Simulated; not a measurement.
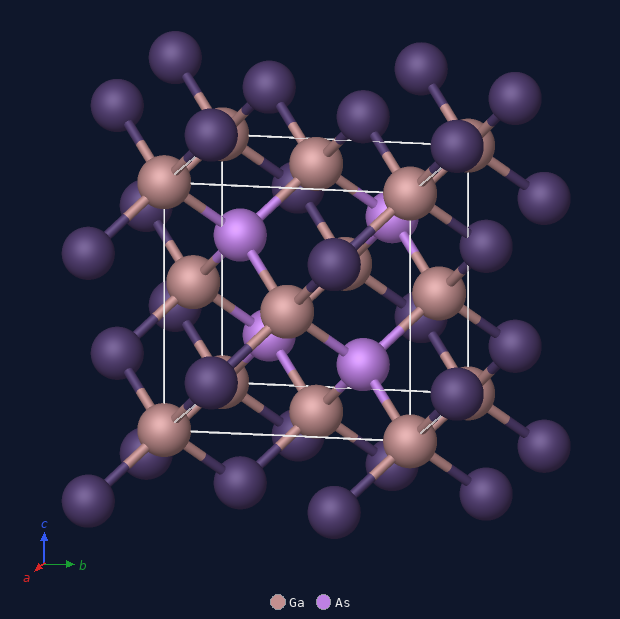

The image is a ball-and-stick drawing of a crystal, viewed slightly off an axis. The outline marks the conventional unit cell. Neighbours across the faces are drawn wherever a bond reaches them, in fainter colours.

The material is GaAs. Its lattice is face-centred cubic, its space group F-43m (No. 216). This arrangement goes by the name zinc blende (sphalerite type). Cell content 4 Ga, 4 As; Z = 4. Ga sits among four As in a tetrahedral arrangement. Each As atom has four Ga in a tetrahedral arrangement around it. The bonds build a three-dimensional framework.

The starting point was a structure as deposited in the Crystallography Open Database. It was relaxed with the program, DFT LDA, scalar-relativistic, plane waves, PAW under a constraint or pressure on the cell, so some stress remains.

At this level of theory the cell isn't at rest (compressed, at 50 GPa), so its distances can differ from those at equilibrium, the more so the softer the solid.

Run time: the LDA cell relaxation behind this (2 atoms in its input) took 58 s (wall time) on one thread of Intel Xeon Platinum 8488C (Sapphire Rapids), with a peak memory of 0.4 GiB. The host was shared, and the program was a development build.
